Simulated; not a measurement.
**CHN (singlet): RKS PBE0, RPA-PBE over a scan of the distance C2–H3, 6-31G**

Aim: run CHN (singlet) with these functionals over a scan of the distance C2–H3, and hold them against the top wave-function level at the same points.

Method: 6-31G, all electrons in the functionals, frozen cores in the correlation of double hybrids and RPA; program: unnamed code, Gaussian basis.

Plan: RKS PBE0, RPA-PBE, at 0.864 Å; 0.957 Å; 1.069 Å; 1.158 Å; 1.322 Å; 1.448 Å; 1.684 Å; 1.999 Å; 2.384 Å; 2.847 Å; 3.711 Å (not every functional at every point).

16 further runs of the same task are left out: 13 that didn't finish, 3 set aside as unsound or not needed.

## (1) The geometry

The geometry derives from a PBE0/def2-TZVP stationary point (not a proven minimum). One bond is set to the value named and the two fragments are kept rigid.

3 atoms, charge 0, spin multiplicity 1.

Atoms are counted from 1 here; the program's logs count them from 0.

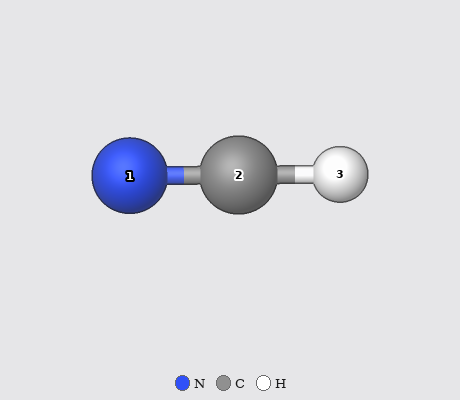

The structure; nitrogen blue, carbon grey, hydrogen white; atoms are numbered from 1 in the order of the file.

No dispersion term is added.

The geometry shown and the zero of energy belong to the point 1.069 Å. The yardstick, FCI, and other wave-function levels (R restricted, U unrestricted, valence and pair active spaces) come from earlier runs.

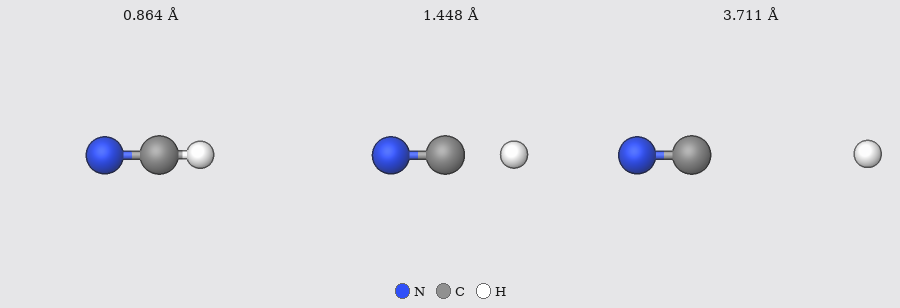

Three points of the scan; sticks are drawn by distance.

## (2) RKS PBE0, 1.684 Å

File in.yaml:

```yaml
crystal:
  periodic: [false, false, false]
  atoms:
    - {symbol: N, position_ang: [0.000000, 0.000000, 1.325071]}
    - {symbol: C, position_ang: [0.000000, 0.000000, 0.179465]}
    - {symbol: H, position_ang: [0.000000, 0.000000, -1.504535]}
basis:
  gaussian: {orbitals: 6-31G}
hamiltonian: {xc: {name: PBE0}}
```

Launch:

```console
dft run in.yaml --threads 1 --pin off --events-out ev --progress --plain --max-ram 2393MiB
```

The log of the run:

```text
Functional definition: PBE0
  name "PBE0"
  cite "Adamo & Barone, J. Chem. Phys. 110, 6158 (1999) doi:10.1063/1.478522"
  cite "Perdew, Burke & Ernzerhof, Phys. Rev. Lett. 77, 3865 (1996) doi:10.1103/PhysRevLett.77.3865"
  parent pbe
  parameter a = 0.25
  parameter kappa = 0.804
  parameter beta = 0.06672455060314922
  exchange = (1 - a)*pbe_x(kappa = kappa, mu = beta*pi^2/3) + a*exact_x
  correlation = pbe_c(beta = beta)
291 factors; integrals over basis functions are off by at most 1.9e-4 eV
mean field evaluation 1: about -2530.6641 eV, gradient 4.2e1 eV
mean field evaluation 2: about -2480.1665 eV, gradient 1.3e2 eV
mean field evaluation 4: about -2534.9890 eV, gradient 8.5e0 eV
mean field evaluation 8: about -2535.2411 eV, gradient 2.8e-2 eV
a density is far from that of the atoms, so the factors are made again for it
314 factors; integrals over basis functions are off by at most 3.9e-5 eV
mean field evaluation 16: about -2535.2411 eV, gradient 2.9e-4 eV
mean field -2535.24110814 eV, -93.1683922760 hartree, gradient 2.5e-5 eV, S^2 0.000000; 0 other end points of the search recorded, 0 dependent functions left out
reference -2535.24111836 eV, -93.1683926517 hartree; 7, 7 occupied and 13, 13 virtual orbitals, 314 factors
Total energy: -2535.24111836 eV, -93.1683926517 hartree
```

Wall time 0.43 s (1 thread of Arm Neoverse V1, shared host).

## (3) RKS PBE0, 1.999 Å

File in.yaml:

```yaml
crystal:
  periodic: [false, false, false]
  atoms:
    - {symbol: N, position_ang: [0.000000, 0.000000, -1.430071]}
    - {symbol: C, position_ang: [0.000000, 0.000000, -0.284465]}
    - {symbol: H, position_ang: [0.000000, 0.000000, 1.714535]}
basis:
  gaussian: {orbitals: 6-31G}
hamiltonian: {xc: {name: PBE0}}
```

Same command.

The log of the run:

```text
Functional definition: PBE0
  name "PBE0"
  cite "Adamo & Barone, J. Chem. Phys. 110, 6158 (1999) doi:10.1063/1.478522"
  cite "Perdew, Burke & Ernzerhof, Phys. Rev. Lett. 77, 3865 (1996) doi:10.1103/PhysRevLett.77.3865"
  parent pbe
  parameter a = 0.25
  parameter kappa = 0.804
  parameter beta = 0.06672455060314922
  exchange = (1 - a)*pbe_x(kappa = kappa, mu = beta*pi^2/3) + a*exact_x
  correlation = pbe_c(beta = beta)
291 factors; integrals over basis functions are off by at most 1.9e-4 eV
mean field evaluation 1: about -2527.9314 eV, gradient 4.3e1 eV
mean field evaluation 2: about -2469.8417 eV, gradient 1.3e2 eV
mean field evaluation 4: about -2532.6269 eV, gradient 1.4e1 eV
mean field evaluation 8: about -2533.6824 eV, gradient 1.2e-1 eV
mean field evaluation 16: about -2533.6825 eV, gradient 1.8e-5 eV
a density is far from that of the atoms, so the factors are made again for it
310 factors; integrals over basis functions are off by at most 8.0e-5 eV
mean field -2533.68251064 eV, -93.1111148742 hartree, gradient 2.1e-5 eV, S^2 0.000000; 0 other end points of the search recorded, 0 dependent functions left out
reference -2533.68252190 eV, -93.1111152882 hartree; 7, 7 occupied and 13, 13 virtual orbitals, 310 factors
Total energy: -2533.68252190 eV, -93.1111152882 hartree
```

Wall time 0.43 s (1 thread of Arm Neoverse V1, shared host).

## (4) RKS PBE0, 2.384 Å

File in.yaml:

```yaml
crystal:
  periodic: [false, false, false]
  atoms:
    - {symbol: N, position_ang: [0.000000, 0.000000, -1.558404]}
    - {symbol: C, position_ang: [0.000000, 0.000000, -0.412798]}
    - {symbol: H, position_ang: [0.000000, 0.000000, 1.971202]}
basis:
  gaussian: {orbitals: 6-31G}
hamiltonian: {xc: {name: PBE0}}
```

Launched as before.

The log of the run:

```text
Functional definition: PBE0
  name "PBE0"
  cite "Adamo & Barone, J. Chem. Phys. 110, 6158 (1999) doi:10.1063/1.478522"
  cite "Perdew, Burke & Ernzerhof, Phys. Rev. Lett. 77, 3865 (1996) doi:10.1103/PhysRevLett.77.3865"
  parent pbe
  parameter a = 0.25
  parameter kappa = 0.804
  parameter beta = 0.06672455060314922
  exchange = (1 - a)*pbe_x(kappa = kappa, mu = beta*pi^2/3) + a*exact_x
  correlation = pbe_c(beta = beta)
291 factors; integrals over basis functions are off by at most 1.9e-4 eV
mean field evaluation 1: about -2524.9764 eV, gradient 4.4e1 eV
mean field evaluation 2: about -2471.5209 eV, gradient 1.2e2 eV
mean field evaluation 4: about -2529.8494 eV, gradient 1.8e1 eV
mean field evaluation 8: about -2532.2720 eV, gradient 4.3e-2 eV
mean field evaluation 16: about -2532.2740 eV, gradient 4.8e-5 eV
a density is far from that of the atoms, so the factors are made again for it
310 factors; integrals over basis functions are off by at most 4.6e-5 eV
mean field -2532.27403544 eV, -93.0593543655 hartree, gradient 7.6e-6 eV, S^2 0.000000; 0 other end points of the search recorded, 0 dependent functions left out
reference -2532.27404791 eV, -93.0593548238 hartree; 7, 7 occupied and 13, 13 virtual orbitals, 310 factors
Total energy: -2532.27404791 eV, -93.0593548238 hartree
```

Wall time 0.47 s (1 thread of Arm Neoverse V1, shared host).

## (5) RKS PBE0, 2.847 Å

File in.yaml:

```yaml
crystal:
  periodic: [false, false, false]
  atoms:
    - {symbol: N, position_ang: [0.000000, 0.000000, -1.712737]}
    - {symbol: C, position_ang: [0.000000, 0.000000, -0.567131]}
    - {symbol: H, position_ang: [0.000000, 0.000000, 2.279869]}
basis:
  gaussian: {orbitals: 6-31G}
hamiltonian: {xc: {name: PBE0}}
```

The command is unchanged.

The log of the run:

```text
Functional definition: PBE0
  name "PBE0"
  cite "Adamo & Barone, J. Chem. Phys. 110, 6158 (1999) doi:10.1063/1.478522"
  cite "Perdew, Burke & Ernzerhof, Phys. Rev. Lett. 77, 3865 (1996) doi:10.1103/PhysRevLett.77.3865"
  parent pbe
  parameter a = 0.25
  parameter kappa = 0.804
  parameter beta = 0.06672455060314922
  exchange = (1 - a)*pbe_x(kappa = kappa, mu = beta*pi^2/3) + a*exact_x
  correlation = pbe_c(beta = beta)
291 factors; integrals over basis functions are off by at most 1.9e-4 eV
mean field evaluation 1: about -2522.7687 eV, gradient 4.3e1 eV
mean field evaluation 2: about -2475.4134 eV, gradient 1.2e2 eV
mean field evaluation 4: about -2526.9253 eV, gradient 1.9e1 eV
mean field evaluation 8: about -2526.0128 eV, gradient 2.9e1 eV
mean field evaluation 16: about -2531.1814 eV, gradient 4.7e-4 eV
a density is far from that of the atoms, so the factors are made again for it
312 factors; integrals over basis functions are off by at most 7.4e-5 eV
mean field -2531.18148014 eV, -93.0192036989 hartree, gradient 2.6e-5 eV, S^2 0.000000; 0 other end points of the search recorded, 0 dependent functions left out
reference -2531.18149363 eV, -93.0192041945 hartree; 7, 7 occupied and 13, 13 virtual orbitals, 312 factors
Total energy: -2531.18149363 eV, -93.0192041945 hartree
```

It took 0.49 s on 1 thread of Arm Neoverse V1, shared host.

## (6) RKS PBE0, 3.711 Å

File in.yaml:

```yaml
crystal:
  periodic: [false, false, false]
  atoms:
    - {symbol: N, position_ang: [0.000000, 0.000000, -2.000737]}
    - {symbol: C, position_ang: [0.000000, 0.000000, -0.855131]}
    - {symbol: H, position_ang: [0.000000, 0.000000, 2.855869]}
basis:
  gaussian: {orbitals: 6-31G}
hamiltonian: {xc: {name: PBE0}}
```

The command is unchanged.

The log of the run:

```text
Functional definition: PBE0
  name "PBE0"
  cite "Adamo & Barone, J. Chem. Phys. 110, 6158 (1999) doi:10.1063/1.478522"
  cite "Perdew, Burke & Ernzerhof, Phys. Rev. Lett. 77, 3865 (1996) doi:10.1103/PhysRevLett.77.3865"
  parent pbe
  parameter a = 0.25
  parameter kappa = 0.804
  parameter beta = 0.06672455060314922
  exchange = (1 - a)*pbe_x(kappa = kappa, mu = beta*pi^2/3) + a*exact_x
  correlation = pbe_c(beta = beta)
291 factors; integrals over basis functions are off by at most 2.3e-4 eV
mean field evaluation 1: about -2521.2250 eV, gradient 4.2e1 eV
mean field evaluation 2: about -2481.2447 eV, gradient 1.1e2 eV
mean field evaluation 4: about -2524.4636 eV, gradient 1.9e1 eV
mean field evaluation 8: about -2524.4636 eV, gradient 1.9e1 eV
mean field evaluation 16: about -2530.1975 eV, gradient 8.1e-5 eV
a density is far from that of the atoms, so the factors are made again for it
314 factors; integrals over basis functions are off by at most 3.7e-5 eV
mean field -2530.19749030 eV, -92.9830427390 hartree, gradient 7.5e-6 eV, S^2 0.000000; 0 other end points of the search recorded, 0 dependent functions left out
reference -2530.19750558 eV, -92.9830433004 hartree; 7, 7 occupied and 13, 13 virtual orbitals, 314 factors
Total energy: -2530.19750558 eV, -92.9830433004 hartree
```

Run time: 0.49 s. Hardware: 1 thread of Arm Neoverse V1, shared host.

## (7) RPA-PBE, 0.864 Å

File in.yaml:

```yaml
crystal:
  periodic: [false, false, false]
  atoms:
    - {symbol: N, position_ang: [0.000000, 0.000000, 1.051737]}
    - {symbol: C, position_ang: [0.000000, 0.000000, -0.093869]}
    - {symbol: H, position_ang: [0.000000, 0.000000, -0.957869]}
basis:
  gaussian: {orbitals: 6-31G}
hamiltonian: {xc: {name: PBE}}
correlation: {method: rpa, electrons: outside_noble_gas}
```

Launched as before.

The log of the run:

```text
Functional definition: PBE
  name "PBE"
  cite "Perdew, Burke & Ernzerhof, Phys. Rev. Lett. 77, 3865 (1996) doi:10.1103/PhysRevLett.77.3865"
  parent pbe
  parameter kappa = 0.804
  parameter beta = 0.06672455060314922
  exchange = pbe_x(kappa = kappa, mu = beta*pi^2/3)
  correlation = pbe_c(beta = beta)
291 factors; integrals over basis functions are off by at most 2.4e-4 eV
mean field evaluation 1: about -2534.4817 eV, gradient 3.1e1 eV
mean field evaluation 2: about -2534.4735 eV, gradient 3.1e1 eV
mean field evaluation 4: about -2535.3442 eV, gradient 2.7e1 eV
mean field evaluation 8: about -2536.9233 eV, gradient 1.0e-1 eV
mean field evaluation 16: about -2536.9234 eV, gradient 2.8e-6 eV
a density is far from that of the atoms, so the factors are made again for it
313 factors; integrals over basis functions are off by at most 3.6e-5 eV
mean field evaluation 32: about -2536.9233 eV, gradient 1.8e-4 eV
mean field -2536.92329685 eV, -93.2302115709 hartree, gradient 1.0e-6 eV, S^2 0.000000; 1 other end points of the search recorded, 0 dependent functions left out
2 core orbitals not correlated: weight in the atoms' cores, before any rotation towards them, 1.000 or more for the frozen orbitals, at most 0.000 for the correlated occupied ones
reference -2524.56844606 eV, -92.7761791789 hartree; 5, 5 occupied and 13, 13 virtual orbitals, 313 factors
Total energy: -2532.56685973 eV, -93.0701154598 hartree
```

Run time: 0.78 s. Hardware: 1 thread of Arm Neoverse V1, shared host.

## (8) RPA-PBE, 0.957 Å

File in.yaml:

```yaml
crystal:
  periodic: [false, false, false]
  atoms:
    - {symbol: N, position_ang: [0.000000, 0.000000, 1.082737]}
    - {symbol: C, position_ang: [0.000000, 0.000000, -0.062869]}
    - {symbol: H, position_ang: [0.000000, 0.000000, -1.019869]}
basis:
  gaussian: {orbitals: 6-31G}
hamiltonian: {xc: {name: PBE}}
correlation: {method: rpa, electrons: outside_noble_gas}
```

Launched as before.

The log of the run:

```text
Functional definition: PBE
  name "PBE"
  cite "Perdew, Burke & Ernzerhof, Phys. Rev. Lett. 77, 3865 (1996) doi:10.1103/PhysRevLett.77.3865"
  parent pbe
  parameter kappa = 0.804
  parameter beta = 0.06672455060314922
  exchange = pbe_x(kappa = kappa, mu = beta*pi^2/3)
  correlation = pbe_c(beta = beta)
291 factors; integrals over basis functions are off by at most 2.1e-4 eV
mean field evaluation 1: about -2535.0787 eV, gradient 3.5e1 eV
mean field evaluation 2: about -2535.0718 eV, gradient 3.5e1 eV
mean field evaluation 4: about -2536.5049 eV, gradient 2.5e1 eV
mean field evaluation 8: about -2537.9045 eV, gradient 1.6e-1 eV
mean field evaluation 16: about -2537.9045 eV, gradient 2.7e-6 eV
a density is far from that of the atoms, so the factors are made again for it
313 factors; integrals over basis functions are off by at most 3.6e-5 eV
mean field evaluation 32: about -2537.9045 eV, gradient 3.1e-4 eV
mean field -2537.90447536 eV, -93.2662692160 hartree, gradient 1.5e-6 eV, S^2 0.000000; 1 other end points of the search recorded, 0 dependent functions left out
2 core orbitals not correlated: weight in the atoms' cores, before any rotation towards them, 1.000 or more for the frozen orbitals, at most 0.000 for the correlated occupied ones
reference -2525.48546468 eV, -92.8098789916 hartree; 5, 5 occupied and 13, 13 virtual orbitals, 313 factors
Total energy: -2533.57240784 eV, -93.1070686709 hartree
```

Wall time 0.69 s (1 thread of Arm Neoverse V1, shared host).

## (9) RPA-PBE, 1.069 Å

File in.yaml:

```yaml
crystal:
  periodic: [false, false, false]
  atoms:
    - {symbol: N, position_ang: [0.000000, 0.000000, 1.119979]}
    - {symbol: C, position_ang: [0.000000, 0.000000, -0.025627]}
    - {symbol: H, position_ang: [0.000000, 0.000000, -1.094352]}
basis:
  gaussian: {orbitals: 6-31G}
hamiltonian: {xc: {name: PBE}}
correlation: {method: rpa, electrons: outside_noble_gas}
```

The command is unchanged.

The log of the run:

```text
Functional definition: PBE
  name "PBE"
  cite "Perdew, Burke & Ernzerhof, Phys. Rev. Lett. 77, 3865 (1996) doi:10.1103/PhysRevLett.77.3865"
  parent pbe
  parameter kappa = 0.804
  parameter beta = 0.06672455060314922
  exchange = pbe_x(kappa = kappa, mu = beta*pi^2/3)
  correlation = pbe_c(beta = beta)
291 factors; integrals over basis functions are off by at most 2.2e-4 eV
mean field evaluation 1: about -2534.8882 eV, gradient 3.8e1 eV
mean field evaluation 2: about -2534.8813 eV, gradient 3.8e1 eV
mean field evaluation 4: about -2536.9329 eV, gradient 2.4e1 eV
mean field evaluation 8: about -2538.2370 eV, gradient 5.9e-2 eV
a density is far from that of the atoms, so the factors are made again for it
314 factors; integrals over basis functions are off by at most 3.7e-5 eV
mean field evaluation 16: about -2538.2404 eV, gradient 2.1e-2 eV
mean field evaluation 32: about -2538.2369 eV, gradient 9.2e-7 eV
mean field -2538.23694291 eV, -93.2784871732 hartree, gradient 1.9e-6 eV, S^2 0.000000; 1 other end points of the search recorded, 0 dependent functions left out
2 core orbitals not correlated: weight in the atoms' cores, before any rotation towards them, 1.000 or more for the frozen orbitals, at most 0.000 for the correlated occupied ones
reference -2525.71751355 eV, -92.8184066301 hartree; 5, 5 occupied and 13, 13 virtual orbitals, 314 factors
Total energy: -2533.92550592 eV, -93.1200447861 hartree
```

It took 0.66 s on 1 thread of Arm Neoverse V1, shared host.

## (10) RPA-PBE, 1.158 Å

File in.yaml:

```yaml
crystal:
  periodic: [false, false, false]
  atoms:
    - {symbol: N, position_ang: [0.000000, 0.000000, -1.149737]}
    - {symbol: C, position_ang: [0.000000, 0.000000, -0.004131]}
    - {symbol: H, position_ang: [0.000000, 0.000000, 1.153869]}
basis:
  gaussian: {orbitals: 6-31G}
hamiltonian: {xc: {name: PBE}}
correlation: {method: rpa, electrons: outside_noble_gas}
```

Launched as before.

The log of the run:

```text
Functional definition: PBE
  name "PBE"
  cite "Perdew, Burke & Ernzerhof, Phys. Rev. Lett. 77, 3865 (1996) doi:10.1103/PhysRevLett.77.3865"
  parent pbe
  parameter kappa = 0.804
  parameter beta = 0.06672455060314922
  exchange = pbe_x(kappa = kappa, mu = beta*pi^2/3)
  correlation = pbe_c(beta = beta)
291 factors; integrals over basis functions are off by at most 2.1e-4 eV
mean field evaluation 1: about -2534.3554 eV, gradient 4.1e1 eV
mean field evaluation 2: about -2534.3490 eV, gradient 4.1e1 eV
mean field evaluation 4: about -2536.9707 eV, gradient 2.2e1 eV
mean field evaluation 8: about -2538.1205 eV, gradient 8.6e-2 eV
mean field evaluation 16: about -2538.1205 eV, gradient 4.6e-6 eV
a density is far from that of the atoms, so the factors are made again for it
314 factors; integrals over basis functions are off by at most 3.7e-5 eV
mean field evaluation 32: about -2538.1205 eV, gradient 4.2e-4 eV
mean field -2538.12046709 eV, -93.2742067656 hartree, gradient 1.7e-6 eV, S^2 0.000000; 1 other end points of the search recorded, 0 dependent functions left out
2 core orbitals not correlated: weight in the atoms' cores, before any rotation towards them, 1.000 or more for the frozen orbitals, at most 0.000 for the correlated occupied ones
reference -2525.50605662 eV, -92.8106357314 hartree; 5, 5 occupied and 13, 13 virtual orbitals, 314 factors
Total energy: -2533.82292871 eV, -93.1162751430 hartree
```

It took 0.76 s on 1 thread of Arm Neoverse V1, shared host.

From 1.069 Å: +2.4 kcal/mol.

## (11) RPA-PBE, 1.322 Å

File in.yaml:

```yaml
crystal:
  periodic: [false, false, false]
  atoms:
    - {symbol: N, position_ang: [0.000000, 0.000000, -1.204404]}
    - {symbol: C, position_ang: [0.000000, 0.000000, -0.058798]}
    - {symbol: H, position_ang: [0.000000, 0.000000, 1.263202]}
basis:
  gaussian: {orbitals: 6-31G}
hamiltonian: {xc: {name: PBE}}
correlation: {method: rpa, electrons: outside_noble_gas}
```

Launched as before.

The log of the run:

```text
Functional definition: PBE
  name "PBE"
  cite "Perdew, Burke & Ernzerhof, Phys. Rev. Lett. 77, 3865 (1996) doi:10.1103/PhysRevLett.77.3865"
  parent pbe
  parameter kappa = 0.804
  parameter beta = 0.06672455060314922
  exchange = pbe_x(kappa = kappa, mu = beta*pi^2/3)
  correlation = pbe_c(beta = beta)
291 factors; integrals over basis functions are off by at most 1.9e-4 eV
mean field evaluation 1: about -2532.9939 eV, gradient 4.4e1 eV
mean field evaluation 2: about -2532.9873 eV, gradient 4.4e1 eV
mean field evaluation 4: about -2536.6857 eV, gradient 1.7e1 eV
mean field evaluation 8: about -2537.4782 eV, gradient 2.9e-2 eV
mean field evaluation 16: about -2537.4761 eV, gradient 3.6e-8 eV
a density is far from that of the atoms, so the factors are made again for it
314 factors; integrals over basis functions are off by at most 3.7e-5 eV
mean field evaluation 32: about -2537.4780 eV, gradient 2.9e-1 eV
mean field -2537.47611433 eV, -93.2505272387 hartree, gradient 1.5e-6 eV, S^2 0.000000; 1 other end points of the search recorded, 0 dependent functions left out
2 core orbitals not correlated: weight in the atoms' cores, before any rotation towards them, 1.000 or more for the frozen orbitals, at most 0.000 for the correlated occupied ones
reference -2524.65780470 eV, -92.7794630482 hartree; 5, 5 occupied and 13, 13 virtual orbitals, 314 factors
Total energy: -2533.20677591 eV, -93.0936319453 hartree
```

It took 0.73 s on 1 thread of Arm Neoverse V1, shared host.

From 1.069 Å: +16.6 kcal/mol.

## (12) RPA-PBE, 1.448 Å

File in.yaml:

```yaml
crystal:
  periodic: [false, false, false]
  atoms:
    - {symbol: N, position_ang: [0.000000, 0.000000, -1.246404]}
    - {symbol: C, position_ang: [0.000000, 0.000000, -0.100798]}
    - {symbol: H, position_ang: [0.000000, 0.000000, 1.347202]}
basis:
  gaussian: {orbitals: 6-31G}
hamiltonian: {xc: {name: PBE}}
correlation: {method: rpa, electrons: outside_noble_gas}
```

Launched as before.

The log of the run:

```text
Functional definition: PBE
  name "PBE"
  cite "Perdew, Burke & Ernzerhof, Phys. Rev. Lett. 77, 3865 (1996) doi:10.1103/PhysRevLett.77.3865"
  parent pbe
  parameter kappa = 0.804
  parameter beta = 0.06672455060314922
  exchange = pbe_x(kappa = kappa, mu = beta*pi^2/3)
  correlation = pbe_c(beta = beta)
291 factors; integrals over basis functions are off by at most 2.0e-4 eV
mean field evaluation 1: about -2531.8203 eV, gradient 4.6e1 eV
mean field evaluation 2: about -2531.8134 eV, gradient 4.6e1 eV
mean field evaluation 4: about -2534.9694 eV, gradient 2.7e1 eV
mean field evaluation 8: about -2536.8280 eV, gradient 2.1e-1 eV
mean field evaluation 16: about -2536.8260 eV, gradient 2.7e-6 eV
a density is far from that of the atoms, so the factors are made again for it
314 factors; integrals over basis functions are off by at most 3.7e-5 eV
mean field evaluation 32: about -2536.8258 eV, gradient 2.2e-1 eV
mean field -2536.82595377 eV, -93.2266342785 hartree, gradient 5.8e-7 eV, S^2 0.000000; 1 other end points of the search recorded, 0 dependent functions left out
2 core orbitals not correlated: weight in the atoms' cores, before any rotation towards them, 1.000 or more for the frozen orbitals, at most 0.000 for the correlated occupied ones
reference -2523.82592389 eV, -92.7488919923 hartree; 5, 5 occupied and 13, 13 virtual orbitals, 314 factors
Total energy: -2532.58499965 eV, -93.0707820895 hartree
```

Wall time 0.7 s (1 thread of Arm Neoverse V1, shared host).

From 1.069 Å: +30.9 kcal/mol.

[end of part 1 of 2]
